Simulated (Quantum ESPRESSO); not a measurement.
# Collinear magnetic orders of FeAgO2 with Quantum ESPRESSO

A self-consistent run ends on one state, which hangs on the start. Several orders of FeAgO2 are started in Quantum ESPRESSO and their energies compared.

Calculated with Quantum ESPRESSO 7.5; PBEsol with U = 4.5 eV on Fe d (ortho-atomic projectors); plane waves with GBRV 1.5 PBEsol potentials, no spin-orbit coupling.

## Step 1: The starting structure

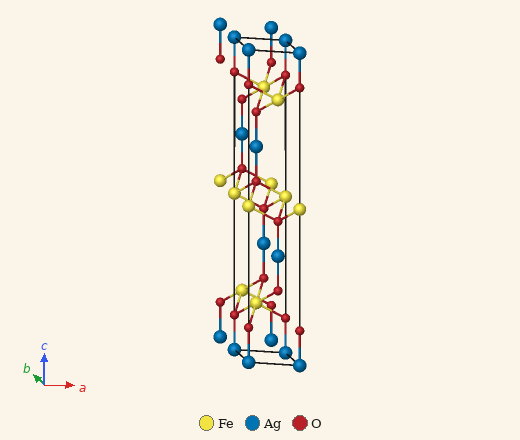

The cell as given, slightly off an axis (iron yellow, silver blue, oxygen red). 1×2×1 cells are drawn. This picture shows the conventional cell, with its axes. Some periodic images of atoms are drawn too.

Coordinates:

```cif
data_structure
_symmetry_space_group_name_H-M 'P 1'
_symmetry_Int_Tables_number 1
_cell_length_a 6.4403
_cell_length_b 6.4403
_cell_length_c 6.4403
_cell_angle_alpha 27.295
_cell_angle_beta 27.295
_cell_angle_gamma 27.295
_cell_volume 49.57
loop_
_atom_site_label
_atom_site_type_symbol
_atom_site_fract_x
_atom_site_fract_y
_atom_site_fract_z
_atom_site_occupancy
Fe1 Fe 0.50000 0.50000 0.50000 1
Ag2 Ag 0.00000 0.00000 0.00000 1
O3 O 0.11120 0.11120 0.11120 1
O4 O 0.88880 0.88880 0.88880 1
```

The cell comes from the Crystallography Open Database.

## Step 2: Start 1: ferro +

The signs are those of the starting moments on the seeded atoms, the atoms that are given a moment.

The input, pw.in:

```
&CONTROL
  calculation = 'scf'
  prefix = 'pwscf'
  outdir = './tmp'
  pseudo_dir = './pseudo'
  disk_io = 'nowf'
/
&SYSTEM
  ibrav = 0
  nat = 4
  ntyp = 3
  ecutwfc = 40
  ecutrho = 280
  nbnd = 34
  occupations = 'smearing'
  smearing = 'fd'
  degauss = 0.00367493
  nspin = 2
  starting_magnetization(1) = 0.25
  starting_magnetization(2) = 0
  starting_magnetization(3) = 0
/
&ELECTRONS
  conv_thr = 8d-09
  electron_maxstep = 150
  mixing_beta = 0.3
/
ATOMIC_SPECIES
Fe     55.8450 fe_pbesol_v1.5.uspp.F.UPF
Ag    107.8682 ag_pbesol_v1.4.uspp.F.UPF
O      15.9990 o_pbesol_v1.2.uspp.F.UPF
CELL_PARAMETERS angstrom
   1.5195500000    0.8773126015    6.1966666667
  -1.5195500000    0.8773126015    6.1966666667
   0.0000000000   -1.7546252031    6.1966666667
ATOMIC_POSITIONS crystal
Fe      0.5000000000    0.5000000000    0.5000000000
Ag      0.0000000000    0.0000000000    0.0000000000
O       0.1112000000    0.1112000000    0.1112000000
O       0.8888000000    0.8888000000    0.8888000000
K_POINTS automatic
8 8 8 0 0 0
HUBBARD {ortho-atomic}
U Fe-3d 4.5000
```

Launch:

```bash
$ OMP_NUM_THREADS=1 mpirun -n 4 pw.x -nk 4 -in pw.in > pw.out
```

The program printed:

```text
Program PWSCF v.7.5 starts

     Message from routine setup:
     using ibrav=0 with symmetry is DISCOURAGED, use correct ibrav instead

     K-points division:     npool     =       4
     Subspace diagonalization in iterative solution of the eigenvalue problem:

     G-vector sticks info
     --------------------
     sticks:   dense  smooth     PW     G-vecs:    dense   smooth      PW
     Sum        1513     865    297                26475    11465    2301

     Using Slab Decomposition

     bravais-lattice index     =            0
     lattice parameter (alat)  =      12.1704  a.u.
     unit-cell volume          =     334.4840 (a.u.)^3
     number of atoms/cell      =            4
     number of atomic types    =            3
     number of electrons       =        47.00
     number of Kohn-Sham states=           34
     kinetic-energy cutoff     =      40.0000  Ry
     charge density cutoff     =     280.0000  Ry
     scf convergence threshold =      8.0E-09
     mixing beta               =       0.3000
     number of iterations used =            8  plain     mixing
     Exchange-correlation= SLA  PW   PSX  PSC
                           (   1   4  10   8   0   0   0)
     Hubbard projectors: ortho-atomic
     Hubbard parameters of DFT+U (Dudarev formulation) in eV:
     U(Fe-3d) =  4.5000

     Internal variables: lda_plus_u =T, lda_plus_u_kind = 0

     Internal variables: orbital_resolved =F, hub_pot_fix =F, apply_U = F

     celldm(1)=  12.170392  celldm(2)=   0.000000  celldm(3)=   0.000000
     celldm(4)=   0.000000  celldm(5)=   0.000000  celldm(6)=   0.000000

     crystal axes: (cart. coord. in units of alat)
               a(1) = (   0.235944   0.136222   0.962171 )
               a(2) = (  -0.235944   0.136222   0.962171 )
               a(3) = (   0.000000  -0.272445   0.962171 )

     reciprocal axes: (cart. coord. in units 2 pi/alat)
               b(1) = (  2.119145  1.223489  0.346439 )
               b(2) = ( -2.119145  1.223489  0.346439 )
               b(3) = (  0.000000 -2.446978  0.346439 )

     PseudoPot. # 1 for Fe read from file:
     fe_pbesol_v1.5.uspp.F.UPF
     Pseudo is Ultrasoft + core correction, Zval = 16.0
     Generated by new atomic code, or converted to UPF format
     Using radial grid of  861 points,  6 beta functions with:
                l(1) =   0
                l(2) =   0
                l(3) =   1
                l(4) =   1
                l(5) =   2
                l(6) =   2
     Q(r) pseudized with  8 coefficients,  rinner =    1.000   1.000   1.000
                                                       1.000   1.000

     PseudoPot. # 2 for Ag read from file:
     ag_pbesol_v1.4.uspp.F.UPF
     Pseudo is Ultrasoft + core correction, Zval = 19.0
     Generated by new atomic code, or converted to UPF format
     Using radial grid of  887 points,  6 beta functions with:
                l(1) =   0
                l(2) =   0
                l(3) =   1
                l(4) =   1
                l(5) =   2
                l(6) =   2
     Q(r) pseudized with  6 coefficients,  rinner =    1.300   1.300   1.300
                                                       1.300   1.300

     PseudoPot. # 3 for O  read from file:
     o_pbesol_v1.2.uspp.F.UPF
     Pseudo is Ultrasoft + core correction, Zval =  6.0
     Generated by new atomic code, or converted to UPF format
     Using radial grid of  737 points,  5 beta functions with:
                l(1) =   0
                l(2) =   0
                l(3) =   1
                l(4) =   1
                l(5) =   2
     Q(r) pseudized with  8 coefficients,  rinner =    0.900   0.900   0.900
                                                       0.900   0.900

     atomic species   valence    mass     pseudopotential
     Fe               16.00    55.84500     Fe( 1.00)
     Ag               19.00   107.86820     Ag( 1.00)
     O                 6.00    15.99900     O ( 1.00)

     Starting magnetic structure
     atomic species   magnetization
     Fe              0.250
     Ag              0.000
     O               0.000

     12 Sym. Ops., with inversion, found

   Cartesian axes

     site n.     atom                  positions (alat units)
         1        Fe     tau(   1) = (   0.0000000  -0.0000000   1.4432571  )
         2        Ag     tau(   2) = (   0.0000000   0.0000000   0.0000000  )
         3        O      tau(   3) = (   0.0000000  -0.0000000   0.3209804  )
         4        O      tau(   4) = (  -0.0000000  -0.0000000   2.5655338  )

     number of k points=    65  Fermi-Dirac smearing, width (Ry)=  0.0037
                       cart. coord. in units 2pi/alat
        k(    1) = (   0.0000000   0.0000000   0.0000000), wk =   0.0019531
        k(    2) = (   0.0000000  -0.3058723   0.0433048), wk =   0.0117188
        k(    3) = (   0.0000000  -0.6117445   0.0866097), wk =   0.0117188
        k(    4) = (   0.0000000  -0.9176168   0.1299145), wk =   0.0117188
        k(    5) = (   0.0000000   1.2234890  -0.1732193), wk =   0.0058594
        [... 60 further k-points ...]

     Dense  grid:    26475 G-vectors     FFT dimensions: (  72,  72,  72)

     Smooth grid:    11465 G-vectors     FFT dimensions: (  50,  50,  50)

     Check: negative core charge=   -0.000025
     Generating pointlists ...
     new r_m :   0.1304 (alat units)  1.5864 (a.u.) for type    1
     new r_m :   0.1324 (alat units)  1.6114 (a.u.) for type    2
     new r_m :   0.1304 (alat units)  1.5864 (a.u.) for type    3

     Initial potential from superposition of free atoms

     starting charge      45.4999, renormalised to      47.0000

     STARTING HUBBARD OCCUPATIONS:

     =================== HUBBARD OCCUPATIONS ===================
     ------------------------ ATOM    1 ------------------------
     Tr[ns(  1)] (up, down, total) =   5.00000  0.00000  5.00000
     Atomic magnetic moment for atom   1 =   5.00000
     [... lines left out ...]
     Number of occupied Hubbard levels =    5.0000

     Atomic wfc used for Hubbard projectors are orthogonalized

     Starting wfcs are   34 randomized atomic wfcs

     Self-consistent Calculation

     iteration #  1     ecut=    40.00 Ry     beta= 0.30
     Davidson diagonalization with overlap
     ethr =  1.00E-02,  avg # of iterations =  5.5

     =================== HUBBARD OCCUPATIONS ===================
     ------------------------ ATOM    1 ------------------------
     Tr[ns(  1)] (up, down, total) =   4.95801  4.66282  9.62083
     Atomic magnetic moment for atom   1 =   0.29519
     [... lines left out ...]
     Number of occupied Hubbard levels =    9.6208

     total energy              =    -593.24844324 Ry
     estimated scf accuracy    <      39.70041824 Ry

     total magnetization       =     0.30 Bohr mag/cell
     absolute magnetization    =     0.68 Bohr mag/cell

     iteration #  2     ecut=    40.00 Ry     beta= 0.30
     Davidson diagonalization with overlap
     ethr =  1.00E-02,  avg # of iterations =  4.0

     total energy              =    -605.66445322 Ry
     estimated scf accuracy    <      94.54467491 Ry

     total magnetization       =     0.11 Bohr mag/cell
     absolute magnetization    =     0.16 Bohr mag/cell

     iteration #  3     ecut=    40.00 Ry     beta= 0.30
     Davidson diagonalization with overlap
     ethr =  1.00E-02,  avg # of iterations =  4.3

     total energy              =    -609.44521229 Ry
     estimated scf accuracy    <       8.59540151 Ry

     total magnetization       =     3.00 Bohr mag/cell
     absolute magnetization    =     3.11 Bohr mag/cell

     [... further iterations left out ...]

     iteration # 17     ecut=    40.00 Ry     beta= 0.30
     Davidson diagonalization with overlap
     ethr =  1.55E-09,  avg # of iterations =  2.0

     total energy              =    -610.03322384 Ry
     estimated scf accuracy    <       0.00000079 Ry

     total magnetization       =     5.00 Bohr mag/cell
     absolute magnetization    =     5.00 Bohr mag/cell

     iteration # 18     ecut=    40.00 Ry     beta= 0.30
     Davidson diagonalization with overlap
     ethr =  1.55E-09,  avg # of iterations =  1.0

     total energy              =    -610.03322390 Ry
     estimated scf accuracy    <       0.00000011 Ry

     total magnetization       =     5.00 Bohr mag/cell
     absolute magnetization    =     5.00 Bohr mag/cell

     iteration # 19     ecut=    40.00 Ry     beta= 0.30
     Davidson diagonalization with overlap
     ethr =  2.32E-10,  avg # of iterations =  2.0

     total energy              =    -610.03322394 Ry
     estimated scf accuracy    <       0.00000001 Ry

     total magnetization       =     5.00 Bohr mag/cell
     absolute magnetization    =     5.00 Bohr mag/cell

     iteration # 20     ecut=    40.00 Ry     beta= 0.30
     Davidson diagonalization with overlap
     ethr =  3.06E-11,  avg # of iterations =  1.6

     Magnetic moment per site  (integrated on atomic sphere of radius R)
     atom   1 (R=0.130)  charge= 13.0661  magn=  3.9952
     atom   2 (R=0.132)  charge= 15.3498  magn=  0.0372
     atom   3 (R=0.130)  charge=  5.5694  magn=  0.2780
     atom   4 (R=0.130)  charge=  5.5694  magn=  0.2780

     End of self-consistent calculation

     =================== HUBBARD OCCUPATIONS ===================
     ------------------------ ATOM    1 ------------------------
     Tr[ns(  1)] (up, down, total) =   4.98001  0.70835  5.68837
     Atomic magnetic moment for atom   1 =   4.27166
     [... lines left out ...]
     Number of occupied Hubbard levels =    5.6884

     Number of k-points >= 100: set verbosity='high' to print the bands.

     the Fermi energy is    12.1316 ev

!    total energy              =    -610.03322395 Ry
     estimated scf accuracy    <          4.7E-10 Ry
     smearing contrib. (-TS)   =      -0.00000004 Ry
     internal energy E=F+TS    =    -610.03322391 Ry

     The total energy is F=E-TS. E is the sum of the following terms:
     one-electron contribution =    -318.11450675 Ry
     hartree contribution      =     180.05204242 Ry
     xc contribution           =     -71.99498072 Ry
     ewald contribution        =    -400.07170684 Ry
     Hubbard energy            =       0.09592798 Ry

     total magnetization       =     5.00 Bohr mag/cell
     absolute magnetization    =     5.00 Bohr mag/cell

     convergence has been achieved in  20 iterations

=------------------------------------------------------------------------------=
   JOB DONE.
=------------------------------------------------------------------------------=
```

It took 3.1 min on 4 MPI ranks of Arm Neoverse V1, shared host; peak memory 0.8 GiB.

Spin moment in the atom's sphere by atom:

```csv
atom,spin moment in the atom's sphere (μB)
Fe1,4.00
Ag2,0.04
O3,0.28
O4,0.28
```

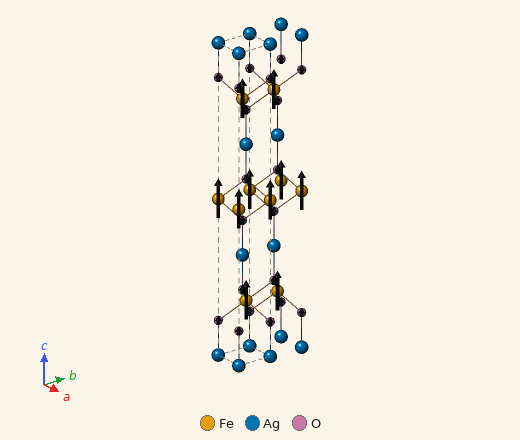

Spin moment in the atom's sphere as arrows, the longest 4.00 μB. Up and down stand for the sign. Arrows give size and sign along the axis of quantisation, drawn up and down the page. Each arrow also spans its atom, so small moments look longer than they are. 1×2×1 conventional cells are drawn. Some periodic images of atoms are drawn too.

This step gave:

```
smearing term TS       : 5.45e-7 eV
magnetization          : 5 μB
absolute magnetization : 5.002 μB
final state            : ferromagnetic
```

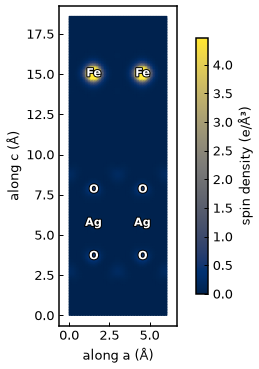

Spin density in the ac plane of the conventional cell at fractional y = 0.000, with atoms of Fe and Ag and O within 0.2 Å of it. The map starts off the cell's origin, so that atoms lie inside it.

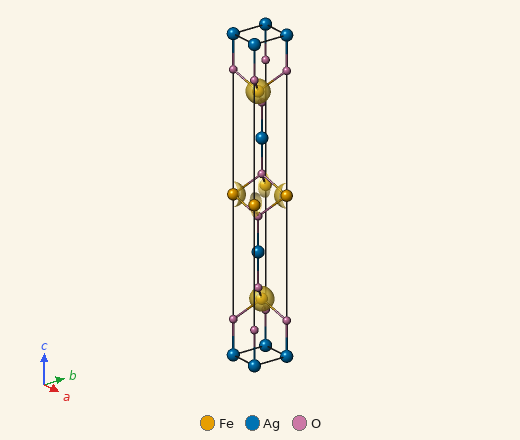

Surface of spin density = 0.56 e/Å³, which holds about 70 % of the integral of its size.

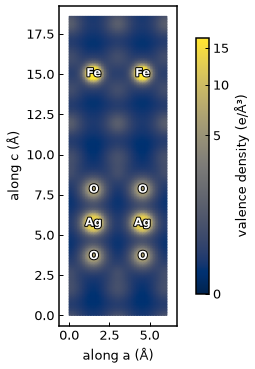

Valence density in the ac plane of the conventional cell at fractional y = 0.000, with atoms of Fe and Ag and O within 0.2 Å of it. It is the smooth field of the valence electrons, not physical close to the nuclei. The map starts off the cell's origin, so that atoms lie inside it. The colour scale is stretched toward low values.

(Continued in part 2 of 2.)

[Logs and program files are shortened in this print: banners, set-up blocks, solver, clock and traceback lines can be left out without a mark of their own.]

[Logs are printed without paths, hosts, clocks, repeated set-up lines and the standing remarks that a program may print on its own settings, such as how far it seeks lower states.]

[Hosts, paths, dates, database ids (printed as entryN), source tags and the programs' standing remarks are cut or masked in the printed files.]

[Where a cell is said to come from a database of computed structures, the database is the Materials Project.]
